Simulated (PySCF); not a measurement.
## NH3: property calculation

- system: NH3, SMILES N
- method: PBE/x2c-TZVPPall, RKS, sfX2C (PySCF 2.14.0)

The geometry comes from this level: GFN2-xTB.

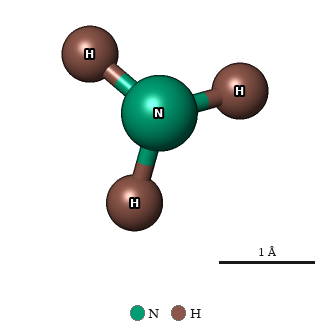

Figure 1. The structure (ball-and-stick view, seen on its broad side).

### Input (calc.py)
```python
import numpy
from pyscf import gto, scf, dft, lo

mol = gto.M(
    atom='''
N   -0.068160   0.242830   0.108060
H    0.491930  -0.300470   0.753380
H   -0.891960  -0.300620  -0.118350
H    0.468190   0.358250  -0.743090
''',
    max_memory=1860,
    charge=0,
    basis='x2c-tzvppall',
    verbose=4,
    spin=0,
)

ks = dft.RKS(mol)
ks.xc = 'pbe'
ks = ks.x2c()
ks.grids.level = 4
ks.conv_tol = 1e-10
ks.kernel()
if not ks.converged:
    ks = ks.newton().run(ks.mo_coeff, ks.mo_occ)

energy = ks.e_tot
print(f'total energy: {energy:.8f} hartree')
ks.analyze()
quad = ks.quad_moment()
occ = ks.mo_coeff[:, ks.mo_occ > 0]
iaos = lo.vec_lowdin(lo.iao.iao(mol, occ), ks.get_ovlp())
c = iaos.T @ ks.get_ovlp() @ occ
pop_iao, q_iao = scf.hf.mulliken_pop(lo.iao.reference_mol(mol), (c * ks.mo_occ[ks.mo_occ > 0]) @ c.T, numpy.eye(c.shape[0]), verbose=0)
print('IAO charges', numpy.round(q_iao, 4))
```

Run on 1 thread of Arm Neoverse V2, 24 GiB of memory available, shared host.

Launch command:
```bash
OMP_NUM_THREADS=1 python calc.py
```

### Log
```
PySCF version 2.14.0

[INPUT] num. atoms = 4
[INPUT] num. electrons = 10
[INPUT] charge = 0
[INPUT] spin (= nelec alpha-beta = 2S) = 0
[INPUT] symmetry False subgroup None
[INPUT] Mole.unit = angstrom
[INPUT] Symbol           X                Y                Z      unit          X                Y                Z       unit  Magmom
[INPUT]  1 N     -0.068160000000   0.242830000000   0.108060000000 AA   -0.128803732650   0.458882194828   0.204203805021 Bohr   0.0
[INPUT]  2 H      0.491930000000  -0.300470000000   0.753380000000 AA    0.929612972457  -0.567806008648   1.423681867725 Bohr   0.0
[INPUT]  3 H     -0.891960000000  -0.300620000000  -0.118350000000 AA   -1.685560114067  -0.568089467567  -0.223649086842 Bohr   0.0
[INPUT]  4 H      0.468190000000   0.358250000000  -0.743090000000 AA    0.884750874260   0.676994384125  -1.404236585903 Bohr   0.0

nuclear repulsion = 11.9453068760726
number of shells = 13
number of NR pGTOs = 94
number of NR cGTOs = 73
basis = x2c-tzvppall
ecp = {}

******** <class 'pyscf.x2c.sfx2c1e.sfX2C1eRKS'> ********
method = sfX2C1eRKS
initial guess = minao
damping factor = 0
level_shift factor = 0
DIIS = <class 'pyscf.scf.diis.CDIIS'>
diis_start_cycle = 1
diis_space = 8
diis_damp = 0
SCF conv_tol = 1e-10
SCF conv_tol_grad = None
SCF max_cycles = 50
direct_scf = True
direct_scf_tol = 1e-13
XC library pyscf.dft.libxc version 7.0.0
    S. Lehtola, C. Steigemann, M. J.T. Oliveira, and M. A.L. Marques.,  SoftwareX 7, 1–5 (2018)
XC functionals = pbe
    J. P. Perdew, K. Burke, and M. Ernzerhof.,  Phys. Rev. Lett. 77, 3865 (1996)
    J. P. Perdew, K. Burke, and M. Ernzerhof.,  Phys. Rev. Lett. 78, 1396 (1997)
    J. P. Perdew, K. Burke, and M. Ernzerhof.,  Phys. Rev. Lett. 77, 3865 (1996)
    J. P. Perdew, K. Burke, and M. Ernzerhof.,  Phys. Rev. Lett. 78, 1396 (1997)
radial grids:
    Treutler-Ahlrichs [JCP 102, 346 (1995); DOI:10.1063/1.469408] (M4) radial grids

becke partition: Becke, JCP 88, 2547 (1988); DOI:10.1063/1.454033
pruning grids: <function nwchem_prune>
grids dens level: 4
symmetrized grids: False
atomic radii adjust function: <function treutler_atomic_radii_adjust>
small_rho_cutoff = 0

******** <class 'pyscf.x2c.sfx2c1e.SpinFreeX2CHelper'> ********
approx = 1e
xuncontract = 1
Set gradient conv threshold to 1e-05
Initial guess from minao.
tot grids = 75000
init E= -56.4341552173784
  HOMO = -0.320120805351067  LUMO = -0.0103304859290283  gap/eV = 8.42982
cycle= 1 E= -56.489257933372  delta_E= -0.0551  |g|= 0.482  |ddm|= 1.15
  HOMO = -0.0972643358644447  LUMO = 0.0336413707960261  gap/eV = 3.56213
cycle= 2 E= -56.3670207720106  delta_E= 0.122  |g|= 0.881  |ddm|= 0.896
  HOMO = -0.219060986409289  LUMO = 0.00750601916951865  gap/eV = 6.16520
cycle= 3 E= -56.5401485474081  delta_E= -0.173  |g|= 0.019  |ddm|= 0.608
  HOMO = -0.21739978275874  LUMO = 0.00905464643333431  gap/eV = 6.16214
cycle= 4 E= -56.5402205352633  delta_E= -7.2e-05  |g|= 0.00578  |ddm|= 0.021
  HOMO = -0.217269523767818  LUMO = 0.00860050475340302  gap/eV = 6.14624
cycle= 5 E= -56.5402275822257  delta_E= -7.05e-06  |g|= 0.000367  |ddm|= 0.00571
  HOMO = -0.217357208899308  LUMO = 0.0085602690366855  gap/eV = 6.14753
cycle= 6 E= -56.540227614736  delta_E= -3.25e-08  |g|= 3.08e-05  |ddm|= 0.000533
  HOMO = -0.217352951253368  LUMO = 0.00856150329032346  gap/eV = 6.14745
cycle= 7 E= -56.5402276149775  delta_E= -2.41e-10  |g|= 7.23e-07  |ddm|= 3.67e-05
  HOMO = -0.217352679037333  LUMO = 0.00856165343209625  gap/eV = 6.14744
cycle= 8 E= -56.5402276149777  delta_E= -2.27e-13  |g|= 1.14e-07  |ddm|= 1.35e-06
  HOMO = -0.217352727773161  LUMO = 0.00856164063778664  gap/eV = 6.14744
```

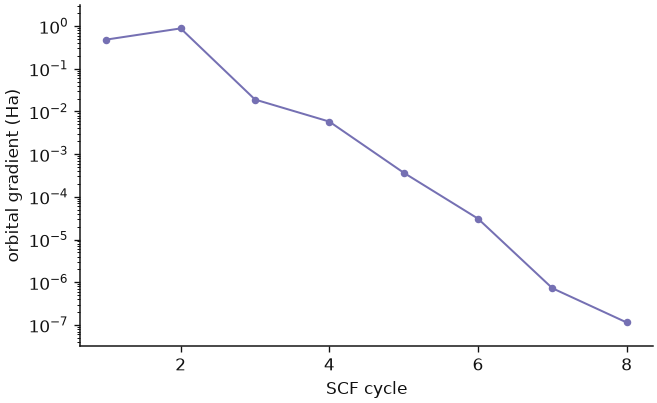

Figure 2. Convergence of the self-consistent field: orbital gradient against the SCF cycle. The residual falls almost steadily, with no more than small rises.

```
Extra cycle  E= -56.5402276149776  delta_E= 1.85e-13  |g|= 1.62e-07  |ddm|= 2.03e-07
converged SCF energy = -56.5402276149776
total energy: -56.54022761 hartree
**** SCF Summaries ****
Total Energy =                         -56.540227614977560
Nuclear Repulsion Energy =              11.945306876072612
One-electron Energy =                  -99.729363706600537
Two-electron Energy =                   31.243829215550356
Two-electron Coulomb Energy =           39.205482470526604
DFT Exchange-Correlation Energy =       -7.961653254976249
HOMO-LUMO gap [eV] =                     6.147443086294786
**** MO energy ****
MO #1   energy= -13.962068419234   occ= 2
MO #2   energy= -0.772987183128656 occ= 2
MO #3   energy= -0.412247101354879 occ= 2
MO #4   energy= -0.412144984835497 occ= 2
MO #5   energy= -0.217352727773161 occ= 2
MO #6   energy= 0.00856164063778664 occ= 0
MO #7   energy= 0.0908963575251825 occ= 0
MO #8   energy= 0.0909030747401828 occ= 0
MO #9   energy= 0.274094594655569  occ= 0
MO #10  energy= 0.274165482242777  occ= 0
MO #11  energy= 0.315708062809101  occ= 0
MO #12  energy= 0.394689375886969  occ= 0
MO #13  energy= 0.44884802496998   occ= 0
MO #14  energy= 0.456240612646553  occ= 0
MO #15  energy= 0.456270128876503  occ= 0
MO #16  energy= 0.53419323407644   occ= 0
MO #17  energy= 0.534313993006707  occ= 0
MO #18  energy= 0.860928774908642  occ= 0
MO #19  energy= 0.887948353116566  occ= 0
MO #20  energy= 0.964877746389003  occ= 0
MO #21  energy= 0.96495090591325   occ= 0
MO #22  energy= 1.13693390368225   occ= 0
MO #23  energy= 1.13704234162847   occ= 0
MO #24  energy= 1.17068191977611   occ= 0
MO #25  energy= 1.39987999733358   occ= 0
MO #26  energy= 1.40000930341198   occ= 0
MO #27  energy= 1.45273894862381   occ= 0
MO #28  energy= 1.49696225358323   occ= 0
MO #29  energy= 1.49699828195842   occ= 0
MO #30  energy= 1.93733904278443   occ= 0
MO #31  energy= 2.03090183263402   occ= 0
MO #32  energy= 2.03106242676354   occ= 0
MO #33  energy= 2.17275136053243   occ= 0
MO #34  energy= 2.57864543201192   occ= 0
MO #35  energy= 2.76588967541516   occ= 0
MO #36  energy= 2.76589918168539   occ= 0
MO #37  energy= 2.97203486604841   occ= 0
MO #38  energy= 3.12037103535183   occ= 0
MO #39  energy= 3.1204671869112    occ= 0
MO #40  energy= 3.12964279766279   occ= 0
MO #41  energy= 3.19025463331667   occ= 0
MO #42  energy= 3.1902657893055    occ= 0
MO #43  energy= 3.30498531485903   occ= 0
MO #44  energy= 3.38982881157597   occ= 0
MO #45  energy= 3.38987503365194   occ= 0
MO #46  energy= 3.57606053453128   occ= 0
MO #47  energy= 3.57622015198479   occ= 0
MO #48  energy= 3.60446769896946   occ= 0
MO #49  energy= 3.72667556047831   occ= 0
MO #50  energy= 3.81295967929288   occ= 0
MO #51  energy= 3.81304769909578   occ= 0
MO #52  energy= 3.99294551356914   occ= 0
MO #53  energy= 3.99303920300547   occ= 0
MO #54  energy= 4.18979085923536   occ= 0
MO #55  energy= 4.25526825753043   occ= 0
MO #56  energy= 4.25545770617546   occ= 0
MO #57  energy= 4.31934836727805   occ= 0
MO #58  energy= 4.56746505003607   occ= 0
MO #59  energy= 4.68726761108157   occ= 0
MO #60  energy= 4.68740049593543   occ= 0
MO #61  energy= 5.10462811291629   occ= 0
MO #62  energy= 5.10476865182989   occ= 0
MO #63  energy= 5.15520351951854   occ= 0
MO #64  energy= 5.41165719602565   occ= 0
MO #65  energy= 5.64037835973482   occ= 0
MO #66  energy= 5.64079320818828   occ= 0
MO #67  energy= 5.80268709751415   occ= 0
MO #68  energy= 5.80270732671796   occ= 0
MO #69  energy= 5.88843418352876   occ= 0
MO #70  energy= 6.38338913693532   occ= 0
MO #71  energy= 6.41252400327381   occ= 0
MO #72  energy= 6.41289227384963   occ= 0
MO #73  energy= 32.0574113866494   occ= 0
 ** Mulliken pop on meta-lowdin orthogonal AOs  **
 ** Mulliken pop  **
pop of  0 N 1s            1.99989
pop of  0 N 2s            1.38401
pop of  0 N 3s            0.00517
pop of  0 N 4s            0.00120
pop of  0 N 5s            0.00004
pop of  0 N 2px           1.25879
pop of  0 N 2py           1.66178
pop of  0 N 2pz           1.31094
pop of  0 N 3px           0.00347
pop of  0 N 3py           0.02214
pop of  0 N 3pz           0.00588
pop of  0 N 4px           0.00031
pop of  0 N 4py           0.00236
pop of  0 N 4pz           0.00057
pop of  0 N 3dxy          0.00273
pop of  0 N 3dyz          0.00223
pop of  0 N 3dz^2         0.00120
pop of  0 N 3dxz          0.00139
pop of  0 N 3dx2-y2       0.00154
pop of  0 N 4dxy          0.00004
pop of  0 N 4dyz          0.00009
pop of  0 N 4dz^2         0.00005
pop of  0 N 4dxz          0.00002
pop of  0 N 4dx2-y2       0.00010
pop of  0 N 4f-3          0.00030
pop of  0 N 4f-2          0.00043
pop of  0 N 4f-1          0.00008
pop of  0 N 4f+0          0.00006
pop of  0 N 4f+1          0.00049
pop of  0 N 4f+2          0.00018
pop of  0 N 4f+3          0.00006
pop of  1 H 1s            0.76366
pop of  1 H 2s            0.00470
pop of  1 H 3s            0.00384
pop of  1 H 2px           0.00030
pop of  1 H 2py           0.00280
pop of  1 H 2pz           0.00160
pop of  1 H 3px           0.00014
pop of  1 H 3py           0.00017
pop of  1 H 3pz           0.00010
pop of  1 H 3dxy          0.00004
pop of  1 H 3dyz          0.00003
pop of  1 H 3dz^2         0.00003
pop of  1 H 3dxz          0.00003
pop of  1 H 3dx2-y2       0.00003
pop of  2 H 1s            0.76364
pop of  2 H 2s            0.00470
pop of  2 H 3s            0.00384
pop of  2 H 2px           0.00124
pop of  2 H 2py           0.00280
pop of  2 H 2pz           0.00067
pop of  2 H 3px           0.00014
pop of  2 H 3py           0.00017
pop of  2 H 3pz           0.00009
pop of  2 H 3dxy          0.00004
pop of  2 H 3dyz          0.00003
pop of  2 H 3dz^2         0.00002
pop of  2 H 3dxz          0.00001
pop of  2 H 3dx2-y2       0.00007
pop of  3 H 1s            0.76368
pop of  3 H 2s            0.00470
pop of  3 H 3s            0.00384
pop of  3 H 2px           0.00030
pop of  3 H 2py           0.00385
pop of  3 H 2pz           0.00055
pop of  3 H 3px           0.00013
pop of  3 H 3py           0.00006
pop of  3 H 3pz           0.00022
pop of  3 H 3dxy          0.00003
pop of  3 H 3dyz          0.00006
pop of  3 H 3dz^2         0.00003
pop of  3 H 3dxz          0.00004
pop of  3 H 3dx2-y2       0.00002
 ** Mulliken atomic charges  **
charge of    0N =     -0.66753
charge of    1H =      0.22251
charge of    2H =      0.22253
charge of    3H =      0.22249
Dipole moment(X, Y, Z, Debye):  0.38008, -1.35534, -0.60287
Traceless quadrupole moment (Debye*A):

IAO charges [-0.7748  0.2583  0.2583  0.2582]
```

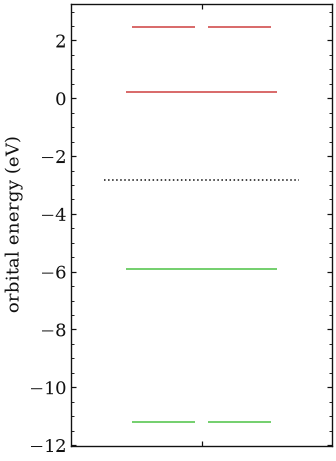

Figure 3. Orbital energies near the frontier; the dotted line parts filled from empty levels, and levels within 0.02 eV of each other stand side by side. Highest filled −5.91 eV, lowest empty 0.23 eV, 6.14 eV apart.

### Summary

| quantity | value |
| --- | --- |
| outcome | converged |
| total energy | −56.540228 hartree |
| basis functions | 73 |
| HOMO | −5.91 eV |
| LUMO | 0.23 eV |
| dipole moment | 1.53 D |
| wall time | 3.3 s |
| peak memory | 0.34 GiB |
